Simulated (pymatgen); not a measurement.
# X-ray powder lines of Sr₂Fe₂S₂OF₂

Sr₂Fe₂S₂OF₂ (space group I4/mmm, No. 139), with a = 4.040 Å and c = 17.998 Å. What is shown is a simulation from the crystal structure: Mo Kα radiation (0.7107 Å), from 1° to 30°, kinematic theory, the atoms at rest. Lines under 0.5 % of the strongest are left out.

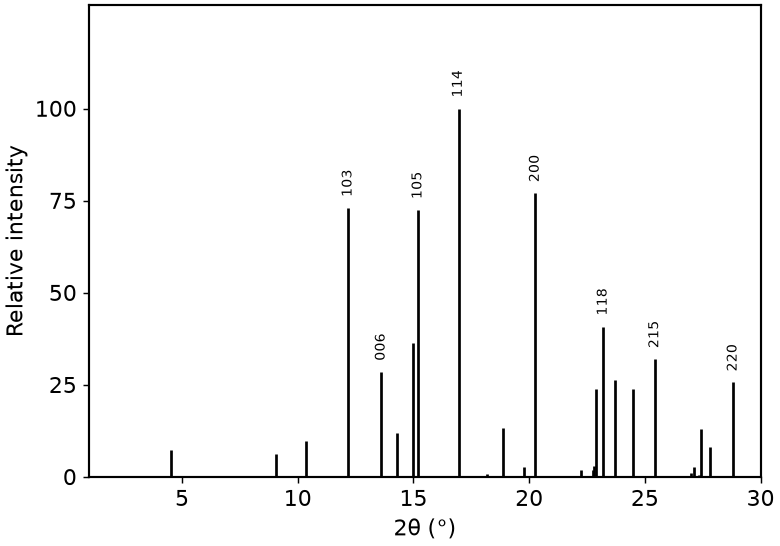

The strongest line is (114) at 2θ = 16.95°, which by Bragg's law belongs to a spacing of 2.412 Å. The next strongest, (200) at 20.27°, reaches 77 % of it. For every line h + k + l is even: the cell is body-centred, and the other reflections cancel. Towards low angles the pattern ends with (002) at 4.53°, from planes 8.999 Å apart.

The nine strongest lines:

| 2θ (°) | d (Å) | hkl | planes | relative intensity |
| --- | --- | --- | --- | --- |
| 12.18 | 3.351 | 103 | 8 | 73 |
| 13.61 | 3.000 | 006 | 2 | 29 |
| 15.00 | 2.723 | 112 | 8 | 36 |
| 15.20 | 2.688 | 105 | 8 | 72 |
| 16.95 | 2.412 | 114 | 8 | 100 |
| 20.27 | 2.020 | 200 | 4 | 77 |
| 23.20 | 1.768 | 118 | 8 | 41 |
| 23.71 | 1.730 | 213 | 16 | 26 |
| 25.43 | 1.615 | 215 | 16 | 32 |

Cost of the run (pymatgen, X-ray powder pattern, Sr2Fe2S2OF2): 1.6 s of wall time on 1 thread of Arm Neoverse V1, shared host.
